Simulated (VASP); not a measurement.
# Infrared spectrum of SnS₂ from first principles

SnS₂ in the trigonal space group P3̄m1, with a = 3.632 Å and c = 5.696 Å. Zone-centre modes computed with LDA in VASP (10 × 10 × 6 k-points), at the computed lattice constants. Each line is drawn with a width of 12 cm⁻¹, chosen for the plot; the lines are those of transverse modes, and the longitudinal ones of polar modes lie higher.

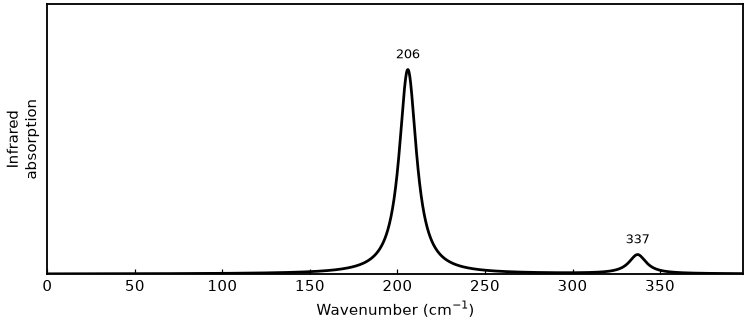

**At which wavenumber is the strongest infrared line?** 205.9 cm⁻¹.

**How many lines does the infrared spectrum show, counting those above 3 % of the strongest?** Two, although there are 6 optical modes at the zone centre.

The run (VASP, DFPT phonons and dielectric response, LDA, SnS2, 3 atoms, k-mesh 10×10×6, cutoff 450 eV) took 16 min on 4 MPI ranks of AMD EPYC 7R43 (Zen 3), shared host.
